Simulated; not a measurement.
# Preparing AlBO3 (R-3c) as a host crystal

Before any defect goes in: AlBO3 (R-3c) at rest, and how it screens a charge.

Method: plane-wave PAW DFT, PBEsol; relaxation of the host's cell and atoms, in the first sound run; inputs show where later runs differ.

## 1. Set-up

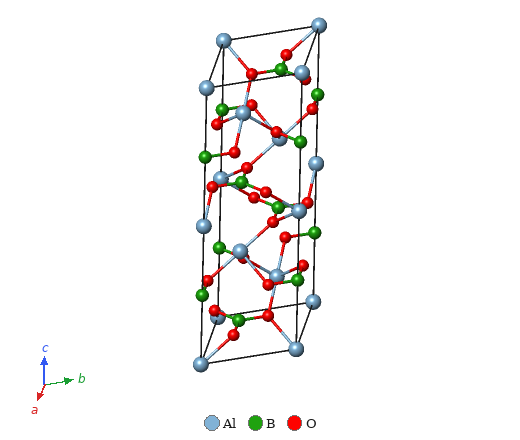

The cell as given, slightly off an axis (aluminium light blue, boron green, oxygen red). This picture shows the conventional cell, with its axes. Bonds to atoms that aren't drawn are left out. Some periodic images of atoms are drawn too.

## 2. Host cell relaxation

Lattice and positions are set free, within the symmetry that the program keeps.

File cell/input.yaml:

```yaml
crystal:
  lattice:
    - [2.2527389, 1.3006194, 4.6343053]
    - [-2.2527389, 1.3006194, 4.6343053]
    - [0.0, -2.6012388, 4.6343053]
  atoms:
    - { symbol: Al, position: [1.0, 1.0, 0.0] }
    - { symbol: Al, position: [0.5, 0.5, 0.5] }
    - { symbol: B, position: [0.25, 0.25, 0.25] }
    - { symbol: B, position: [0.75, 0.75, 0.75] }
    - { symbol: O, position: [0.25, 0.942096, 0.557904] }
    - { symbol: O, position: [0.942096, 0.557904, 0.25] }
    - { symbol: O, position: [0.442096, 0.75, 0.057904] }
    - { symbol: O, position: [0.75, 0.057904, 0.442096] }
    - { symbol: O, position: [0.057904, 0.442096, 0.75] }
    - { symbol: O, position: [0.557904, 0.25, 0.942096] }
basis:
  ecutwfc: 420
  xc_grid: 2
hamiltonian:
  xc: pbesol
kpoints:
  mp_grid: { grid: [7, 7, 7] }
scf:
  occupations: { method: fixed }
  max_iter: 100
relax:
  f_tol: 0.005
  max_steps: 60
  cell: {}
output:
  forces: true
  stress: true
checkpoint:
  write: "../cell.run"
  compress: false
  write_wavefunctions: false
  write_every: 100000
```

The run is started by

```console
$ dft run input.yaml --threads 8 --pin off --max-ram 13189MiB --backend cpu --events-out ev --progress --plain --runs-dir out
```

Numbers of over 12 decimals in the logs are rounded to 6 here.

The log of the run:

```text
[... repeated set-up lines and file paths are left out, and long positions are rounded to six places ...]
Engine: dft, aarch64-unknown-linux-gnu
Pseudopotentials: kind: paw
Pseudopotential: Al, paw, valence charge 3, recommended cutoff 420 eV (normal), Al.paw
Pseudopotential: B, paw, valence charge 3, recommended cutoff 420 eV (normal), B.paw
Pseudopotential: O, paw, valence charge 6, recommended cutoff 420 eV (normal), O.paw
Functional definition: PBEsol
  exchange = pbesol_x
  correlation = pbesol_c
Crystal: 10 atoms, lattice volume = 81.470 Å³
Basis set: ecut = 420 eV, 1605 PW (Γ), exchange–correlation on 72×72×72 points (8 copies of the dense FFT grid, shifted against one another)
Bands: 34, of which v1, the nominal top of the filled ones, is band 24 counted from 1 (23 counted from 0)
Symmetry: 12 space group operations
Space group: R-3c (ITA 167), of the structure as read, at distance tolerance 4.3e-5 Å
k-points: 44 of 343
Non-local potential: Al, projectors of the file, l = 0: 2, l = 1: 2, l = 2: 1
Non-local potential: B, projectors of the file, l = 0: 2, l = 1: 2, l = 2: 1
Non-local potential: O, projectors of the file, l = 0: 2, l = 1: 2, l = 2: 1
PAW form: soft (Blöchl's): semilocal exchange-correlation on the pseudo side does not see the compensation charge
PAW frozen core: Al, regenerated for the run's functional, and the local potential with it (the file was generated under x = pbe(κ = 0.804, μ = 0.219515), c = pbe(β = 0.066725))
PAW frozen core: B, regenerated for the run's functional, and the local potential with it (the file was generated under x = pbe(κ = 0.804, μ = 0.219515), c = pbe(β = 0.066725))
PAW frozen core: O, regenerated for the run's functional, and the local potential with it (the file was generated under x = pbe(κ = 0.804, μ = 0.219515), c = pbe(β = 0.066725))
PAW one-centre angular grid: Al, 110 points (default); XC on 64 Gauss nodes
PAW one-centre angular grid: B, 110 points (default); XC on 64 Gauss nodes
PAW one-centre angular grid: O, 110 points (default); XC on 64 Gauss nodes
Initial density: superposition of atomic densities (neutral atoms: chi_scale 0, normalization atom), corrected by the library's trained network
Initial wavefunctions: pseudopotential atomic-orbital guess
Functional: x = pbesol(κ = 0.804, μ = 0.123457), c = pbesol(β = 0.046)
SCF iter   1: F=—  HF=-4731.999620 eV  |F-HF|=—  |Δ(HF+E_count)|=         —  Δρ=1.45e-2  dr2=1.26e-1  ethr=1.77e-3  ⟨swp⟩=5.0  Hψ=5721  notcnv=0  defer=343
preconditioner: auto → Resta (q_TF=auto, 2.498 Å⁻¹)  ε∞=3.7  [insulator: Δε(μ)=5.595 eV  Ē_g=17.441 eV  n_scr=20 (ndim 8)  ℏωp=28.5 eV  f_vac=0.000  ε∞_Penn≈3.7]
SCF iter   2: F=—  HF=-4731.962672 eV  |F-HF|=—  |Δ(HF+E_count)|=   3.69e-2  Δρ=2.11e-3  dr2=2.78e-3  ethr=2.62e-4  ⟨swp⟩=2.4  Hψ=2739  notcnv=0  defer=350
SCF iter   3: F=—  HF=-4731.962540 eV  |F-HF|=—  |Δ(HF+E_count)|=   1.31e-4  Δρ=1.09e-3  dr2=7.06e-4  ethr=5.80e-6  ⟨swp⟩=2.3  Hψ=1993  notcnv=0  defer=308
automatic band count: iteration 3 solves 33 bands in place of 34: the levels show a gap, and the empty bands left out lie too high to hold charge; the band table lists the bands solved (type scf.n_extra_bands for more)
SCF iter   4: F=—  HF=-4731.962564 eV  |F-HF|=—  |Δ(HF+E_count)|=   2.42e-5  Δρ=1.55e-4  dr2=8.21e-6  ethr=1.47e-6  ⟨swp⟩=2.1  Hψ=2198  notcnv=0  defer=306
SCF iter   5: F=—  HF=-4731.962585 eV  |F-HF|=—  |Δ(HF+E_count)|=   2.06e-5  Δρ=2.23e-5  dr2=2.66e-7  ethr=1.71e-8  ⟨swp⟩=2.1  Hψ=2188  notcnv=0  defer=185
SCF iter   6: F=-4731.962585 eV  HF=-4731.962585 eV  |F-HF|=3.05e-9  |Δ(HF+E_count)|=   7.68e-8  Δρ=3.54e-6  dr2=8.33e-9  ethr=2.08e-10  ⟨swp⟩=4.0  Hψ=4593  notcnv=0
SCF 1 converged in 6 iterations: F = -4731.962585 eV  dr2 = 8.33e-9
  greatest PAW one-centre occupation: 0.859 electrons in one spin orbital (limit 2), on the O atom at site 9 (counted from 0), in its partial waves of l = 0
relax step   1: F+E_penalty+E_count = -4731.96258501 eV  Δ(F+E_penalty+E_count) = +0.000e0 eV  max|allowed force component| = 4.750e-2 eV/Å  Δτ_max = 0.0000 Å  P = -5.237 GPa  Ω = 81.470 Å³  (6 SCF iters, dr2 threshold 1.00e-7 eV, accepted)
[... the SCF cycles and remarks between the steps are left out from here to the last step ...]
relax step   2: F+E_penalty+E_count = -4731.99393372 eV  Δ(F+E_penalty+E_count) = -3.135e-2 eV  max|allowed force component| = 2.784e-2 eV/Å  Δτ_max = 0.0003 Å  P = -2.404 GPa  Ω = 80.369 Å³  energy of the carried Pulay correction = +6.815e-3 eV  (5 SCF iters, dr2 threshold 1.00e-6 eV, accepted)
relax step   3: F+E_penalty+E_count = -4732.00652757 eV  Δ(F+E_penalty+E_count) = -1.259e-2 eV  max|allowed force component| = 2.271e-2 eV/Å  Δτ_max = 0.0039 Å  P = +0.247 GPa  Ω = 79.473 Å³  energy of the carried Pulay correction = +1.243e-2 eV  (5 SCF iters, dr2 threshold 1.00e-6 eV, accepted)
relax step   4: F+E_penalty+E_count = -4732.00641364 eV  Δ(F+E_penalty+E_count) = +1.139e-4 eV  max|allowed force component| = 3.714e-3 eV/Å  Δτ_max = 0.0001 Å  P = +0.015 GPa  Ω = 79.511 Å³  energy of the carried Pulay correction = +1.219e-2 eV  (4 SCF iters, dr2 threshold 4.52e-7 eV, accepted)
relax step   5: F+E_penalty+E_count = -4731.99584212 eV  Δ(F+E_penalty+E_count) = +1.057e-2 eV  max|allowed force component| = 3.140e-3 eV/Å  Δτ_max = 0.0000 Å  P = -0.228 GPa  Ω = 79.511 Å³  stress off target by 2.43e-1 GPa  SCF on the basis re-selected at this cell (its energy is not comparable with the rows above)  (5 SCF iters)
relax step   6: F+E_penalty+E_count = -4731.99644653 eV  Δ(F+E_penalty+E_count) = -6.044e-4 eV  max|allowed force component| = 1.091e-3 eV/Å  Δτ_max = 0.0003 Å  P = +0.007 GPa  Ω = 79.425 Å³  energy of the carried Pulay correction = +5.421e-4 eV  (4 SCF iters, dr2 threshold 1.48e-7 eV, accepted)
iter 1 solved again at ethr=3.42e-8 eV; its pass at ethr=3.10e-3 eV (dr2=1.64e-5 eV) is discarded
SCF iter   1: F=—  HF=-4731.995906 eV  |F-HF|=—  |Δ(HF+E_count)|=         —  Δρ=1.21e-5  dr2=2.58e-8  ethr=3.42e-8  ⟨swp⟩=3.2  Hψ=9717  notcnv=0  defer=352
SCF iter   2: F=—  HF=-4731.995921 eV  |F-HF|=—  |Δ(HF+E_count)|=   1.48e-5  Δρ=5.98e-6  dr2=8.75e-9  ethr=5.38e-11  ⟨swp⟩=2.0  Hψ=2328  notcnv=0  defer=335
SCF iter   3: F=—  HF=-4731.995921 eV  |F-HF|=—  |Δ(HF+E_count)|=   7.63e-9  Δρ=1.85e-6  dr2=1.38e-9  ethr=1.82e-11  ⟨swp⟩=2.5  Hψ=2384  notcnv=0  defer=335
SCF iter   4: F=-4731.995921 eV  HF=-4731.995921 eV  |F-HF|=4.55e-12  |Δ(HF+E_count)|=  2.00e-10  Δρ=3.46e-7  dr2=8.74e-11  ethr=1.00e-12  ⟨swp⟩=3.2  Hψ=5757  notcnv=0
SCF 7 converged in 4 iterations: F = -4731.995921 eV  dr2 = 8.74e-11
relax step   7: F+E_penalty+E_count = -4731.99592066 eV  Δ(F+E_penalty+E_count) = +5.259e-4 eV  max|allowed force component| = 1.053e-3 eV/Å  Δτ_max = 0.0000 Å  P = +0.001 GPa  Ω = 79.425 Å³  stress off target by 2.65e-3 GPa  SCF on the basis re-selected at this cell (its energy is not comparable with the rows above)  (4 SCF iters)
basis re-selected at this cell: Δ(F+E_penalty+E_count) = +5.259e-4 eV, ΔP = -0.006 GPa vs the last step (what re-selecting the basis moved, of the pressure what is left beyond the Pulay correction that the steps carried, after the strain that the cell walked [...]
SCF converged after 4 iterations
Free energy (F): -4731.995921 eV
Harris-Foulkes:  -4731.995921 eV  (|F-HF|=4.55e-12)
Internal energy: -4731.995921 eV  (E = F + TS)
E sigma→0 (E₀):  -4731.995921 eV
Fermi energy:    7.190773 eV
--- Per-component energies (eV) ---
  E_band       = -4.325589
  E_kinetic    = 1217.396510
  E_local      = -2068.074317  (includes V_loc(G=0)·N_el)
  E_nonlocal   = 332.588622
  E_hartree    = 723.688313
  E_xc         = -583.801170
  E_vxc        = -700.966498  (∫ρ·V_xc dr)
  E_paw        = -1979.377884  (= ΣΔE_a)
  E_vpaw       = -232.661848  (= ΣTr[D̂ρ^β])
  E_aug_tail   = 0.015296  (compensation charges beyond the density's cutoff)
  E_ewald      = -2374.710718
  E_core_change = 0.279427  (= ΣΔE_core)
  E_smearing   = -0.000000  (= −TS)
  E_closure    = 0.000000  (closes the sum)
  Σ components = -4731.995921   (vs F -4731.995921, Δ=0.00e0)
--- Forces (eV/Å), atoms counted from 1 ---
  atom   1  Al     0.00000000     0.00000000    -0.00000000
  atom   2  Al    -0.00000000     0.00000000     0.00000000
  atom   3  B     -0.00000000     0.00000000    -0.00000000
  atom   4  B      0.00000000    -0.00000000     0.00000000
  atom   5  O      0.00052663    -0.00091215     0.00000000
  atom   6  O     -0.00105326    -0.00000000     0.00000000
  atom   7  O     -0.00052663    -0.00091215    -0.00000000
  atom   8  O     -0.00052663     0.00091215    -0.00000000
  atom   9  O      0.00105326     0.00000000    -0.00000000
  atom  10  O      0.00052663     0.00091215     0.00000000
  max |Σ_I F_I| component: 5.78e-18 eV/Å
--- Stress (GPa, compression-positive) ---
       -0.000004      -0.000000      -0.000000
       -0.000000      -0.000004       0.000000
       -0.000000       0.000000       0.002651
  P = ⅓ Tr σ = 0.0009 GPa (0.009 kbar)
--- Relaxed structure (5 steps of the walk, 5 accepted, 2 SCFs on fresh bases) ---
  F+E_penalty+E_count = -4731.99592066 eV   max|allowed force component| = 1.053e-3 eV/Å   (the final SCF, on the basis selected at the relaxed cell)
  cell:  # Å, volume = 79.4253 Å³
    - [2.237652, 1.291909, 4.579133]
    - [-2.237652, 1.291909, 4.579133]
    - [0, -2.583818, 4.579133]
  atoms:
    - { symbol: Al, position: [1.000000, 1.000000, -2.220446049250313e-16] }
    - { symbol: Al, position: [0.500000, 0.500000, 0.500000] }
    - { symbol: B, position: [0.250000, 0.250000, 0.250000] }
    - { symbol: B, position: [0.750000, 0.750000, 0.750000] }
    - { symbol: O, position: [0.250000, 0.941263, 0.558737] }
    - { symbol: O, position: [0.941263, 0.558737, 0.250000] }
    - { symbol: O, position: [0.441263, 0.750000, 0.058737] }
    - { symbol: O, position: [0.750000, 0.058737, 0.441263] }
    - { symbol: O, position: [0.058737, 0.441263, 0.750000] }
    - { symbol: O, position: [0.558737, 0.250000, 0.941263] }
```

Wall time 9.7 s (8 threads of Arm Neoverse N1, shared host); peak memory 0.52 GiB.

The steps of the relaxation:

| step | energy less that of the first step (eV) | largest force component (eV/Å) | pressure (GPa) | volume (Å³) |
| --- | --- | --- | --- | --- |
| 1 | 0.0000 | 0.0475 | -5.24 | 81.47 |
| 2 | -0.0313 | 0.0278 | -2.40 | 80.37 |
| 3 | -0.0439 | 0.0227 | 0.25 | 79.47 |
| 4 | -0.0438 | 0.0037 | 0.02 | 79.51 |
| 5 | -0.0333 | 0.0031 | -0.23 | 79.51 |
| 6 | -0.0339 | 0.0011 | 0.01 | 79.43 |
| 7* | -0.0333 | 0.0011 | 0.00 | 79.43 |

Relaxation steps marked * repeat the geometry before them on a plane-wave basis chosen anew for their cell, so energy and pressure can jump there. The log counts 2 steps on a newly chosen plane-wave basis, not all of them marked here; energy and pressure can jump at such steps.

Forces are held to the 12 operations that the run works with; a distortion that breaks them can't arise in this run.

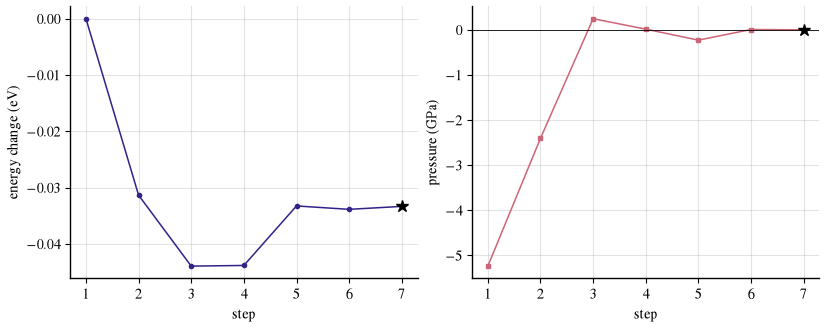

Energy and pressure along the relaxation. Stars mark steps on a basis chosen anew.

| conventional cell, symmetrised | before | after | change |
| --- | --- | --- | --- |
| a (Å) | 4.505 | 4.475 | -0.7 % |
| b (Å) | 4.505 | 4.475 | -0.7 % |
| c (Å) | 13.903 | 13.737 | -1.2 % |
| volume (Å³/atom) | 8.15 | 7.94 | -2.5 % |

This step gave:

```yaml
pressure: 8.81e-4 GPa
```

The relaxation ends with a largest force component of 0.0011 eV/Å and a pressure of 0.00 GPa.

## 3. Dielectric tensors of the host

The response to a uniform electric field gives the electronic dielectric tensor.

This step: plane-wave PAW DFPT, PBEsol; dielectric tensors, Born charges and zone-centre modes of the host.

File eps/input.yaml:

```yaml
crystal:
  lattice:
    - [2.2376521244, 1.2919090564, 4.5791325295]
    - [-2.2376521244, 1.2919090564, 4.5791325295]
    - [0.0, -2.5838181127, 4.5791325295]
  atoms:
    - { symbol: Al, position: [1.0, 1.0, 0.0] }
    - { symbol: Al, position: [0.5, 0.5, 0.5] }
    - { symbol: B, position: [0.25, 0.25, 0.25] }
    - { symbol: B, position: [0.75, 0.75, 0.75] }
    - { symbol: O, position: [0.25, 0.9412632625, 0.5587367375] }
    - { symbol: O, position: [0.9412632625, 0.5587367375, 0.25] }
    - { symbol: O, position: [0.4412632625, 0.75, 0.0587367375] }
    - { symbol: O, position: [0.75, 0.0587367375, 0.4412632625] }
    - { symbol: O, position: [0.0587367375, 0.4412632625, 0.75] }
    - { symbol: O, position: [0.5587367375, 0.25, 0.9412632625] }
basis:
  ecutwfc: 420
hamiltonian:
  xc: pbesol
kpoints:
  mp_grid: { grid: [7, 7, 7] }
scf:
  occupations: { method: fixed }
  max_iter: 100
phonons:
  method: dfpt
  dielectric: true
  rigid_motions: translations
```

The log of the run:

```text
[...]
Crystal: 10 atoms, lattice volume = 79.425 Å³
Basis set: ecut = 420 eV, 1563 PW (Γ), exchange–correlation on 72×72×72 points (8 copies of the dense FFT grid, shifted against one another)
Bands: 34, of which v1, the nominal top of the filled ones, is band 24 counted from 1 (23 counted from 0)
Symmetry: 12 space group operations
k-points: 172 of 343 (irreducible under 1 space group operation, time reversal used)
[...]
SCF iter   1: F=—  HF=-4732.033270 eV  |F-HF|=—  |Δ(HF+E_count)|=         —  Δρ=1.47e-2  dr2=1.25e-1  ethr=1.77e-3  ⟨swp⟩=5.0  Hψ=22379  notcnv=0  defer=1347
[...]
SCF iter   8: F=-4731.995921 eV  HF=-4731.995921 eV  |F-HF|=5.46e-12  |Δ(HF+E_count)|=  3.64e-12  Δρ=1.19e-7  dr2=6.87e-12  ethr=1.00e-12  ⟨swp⟩=15.2  Hψ=38805  notcnv=0
SCF 1 converged in 8 iterations: F = -4731.995921 eV  dr2 = 6.87e-12
[...]
NSCF: frozen V_eff on 13 k-points
DFPT response loops at Γ: preconditioner auto → none (the input reference at scf.mixing.eps_inf says where Resta's filter doesn't serve); β = 0.50; Broyden in place of MSR1
SCF converged after 8 iterations
Free energy (F): -4731.995921 eV
[...]
Internal energy: -4731.995921 eV  (E = F + TS)
E sigma→0 (E₀):  -4731.995921 eV
Fermi energy:    7.190774 eV
[...]
--- Band table (eV; the first three rows and the last of 172) ---
[...]
[... further k-points left out ...]
--- Phonons (Γ-DFPT): 6 representative perturbations + reference, on 172 of 343 k-points (Σ response iterations 21) ---
  k mesh reduced under 1 symmetry operation, with k and −k counted as one. Each operation leaves every solved perturbation unchanged. A smaller set is not considered because the run solves the response to a homogeneous field
  ASR residual: 7.522e-5 → 0.000e0 eV/Å²; symmetrization residual: 9.807e-5 eV/Å²
  ASR residual per site (eV/Å²): 1.03e-5 1.03e-5 1.64e-5 1.64e-5 7.28e-5 7.52e-5 7.28e-5 7.28e-5 7.52e-5 7.28e-5
  Γ frequencies (cm⁻¹): 0.00 0.00 0.00 312.03 312.03 320.10 320.10 352.33 395.35 395.35 429.16 434.32 434.32 466.92 466.92 487.37 493.14 520.20 661.91 665.91 665.91 699.59 699.59 722.00 914.42 939.34 1243.70 1243.70 1249.98 1249.98
  ε∞ (high-frequency dielectric tensor):
        3.353654     0.000000     0.000000
        0.000000     3.353654    -0.000000
        0.000000    -0.000000     3.064268
  ε⁰ (static dielectric tensor: ions relaxed, cell fixed):
        8.634704     0.000000     0.000000
        0.000000     8.634704    -0.000000
        0.000000    -0.000000     8.508549
  ε⁰ − ε∞ (ionic part):
        5.281050     0.000000     0.000000
        0.000000     5.281050     0.000000
        0.000000     0.000000     5.444281
  softest optical mode at Γ: 312.03 cm⁻¹; the repairs (sum rule, projections) moved no ω² at Γ by more than (8.68 cm⁻¹)²
  Born effective charges Z* (e; rows j = field, columns β = displacement):
    site 0:
         3.22045   -0.23663    0.00000
         0.23663    3.22045   -0.00000
        -0.00000   -0.00000    3.09733
    site 1:
         3.22045    0.23663   -0.00000
        -0.23663    3.22045   -0.00000
         0.00000   -0.00000    3.09733
    site 2:
         2.74602    0.00000    0.00000
        -0.00000    2.74602   -0.00000
        -0.00000   -0.00000    1.30517
    site 3:
         2.74602    0.00000    0.00000
        -0.00000    2.74602   -0.00000
        -0.00000   -0.00000    1.30517
    site 4:
        -1.79899    0.32880    0.25436
         0.32880   -2.17866    0.14685
         0.20362    0.11756   -1.46750
    site 5:
        -2.36849    0.00000    0.00000
        -0.00000   -1.60916   -0.29371
        -0.00000   -0.23513   -1.46750
    site 6:
        -1.79899   -0.32880   -0.25436
        -0.32880   -2.17866    0.14685
        -0.20362    0.11756   -1.46750
    site 7:
        -1.79899    0.32880    0.25436
         0.32880   -2.17866    0.14685
         0.20362    0.11756   -1.46750
    site 8:
        -2.36849    0.00000    0.00000
        -0.00000   -1.60916   -0.29371
        -0.00000   -0.23513   -1.46750
    site 9:
        -1.79899   -0.32880   -0.25436
        -0.32880   -2.17866    0.14685
        -0.20362    0.11756   -1.46750
  Z* charge neutrality: 8.632e-5 e pre-enforcement
  k-mesh period / interband length: 31.3 Å / 1.12 Å = 27.96 at k = (0.0000, 0.0000, 0.0000), direct gap 6.048 eV — 14 or more, which is no proof of convergence
  optical modes at Γ without the LO–TO term, one row a degenerate level:
      ω (cm⁻¹)  modes    IR ((D/Å)²/amu)
        312.03      2             0.0000
[...]
optical modes at Γ + LO–TO along q̂ = [1.0000, 0.0000, 0.0000]:
      ω (cm⁻¹)  modes    IR ((D/Å)²/amu)
[...]
optical modes at Γ + LO–TO along q̂ = [0.0000, 1.0000, 0.0000]:
      ω (cm⁻¹)  modes    IR ((D/Å)²/amu)
[...]
optical modes at Γ + LO–TO along q̂ = [0.0000, 0.0000, 1.0000]:
      ω (cm⁻¹)  modes    IR ((D/Å)²/amu)
[...]
466.92      2            56.2171
        493.14      1             0.0000
        504.34      1             1.6186
        520.20      1             0.0000
        665.91      2             0.0000
        699.59      2             7.4858
        722.00      1             0.0000
        852.18      1            38.5289
        914.42      1             0.0000
        939.34      1             0.0000
       1243.70      2           102.4627
       1249.98      2             0.0000
```

The job ended after 2.2 min (8 threads; peak memory 2 GiB).

Electronic dielectric tensor:

```
3.35 0.00 0.00
0.00 3.35 0.00
0.00 0.00 3.06
```

Static dielectric tensor:

```
8.63 0.00 0.00
0.00 8.63 0.00
0.00 0.00 8.51
```

The principal values of the electronic dielectric tensor are 3.06, 3.35 and 3.35. The principal values of the static dielectric tensor are 8.51, 8.63 and 8.63.

(Continued in part 2 of 3.)

[Logs are printed without paths, hosts, clocks, repeated set-up lines and the standing remarks that a program may print on its own settings, such as how far it seeks lower states.]

[Hosts, paths, dates, database ids (printed as entryN), source tags and the programs' standing remarks are cut or masked in the printed files.]

[Runs of the host that timed out are not shown.]

[For some hosts the program warned that the k-mesh of the response run may be too coarse for force constants and the static dielectric constant; such warnings are not always shown.]
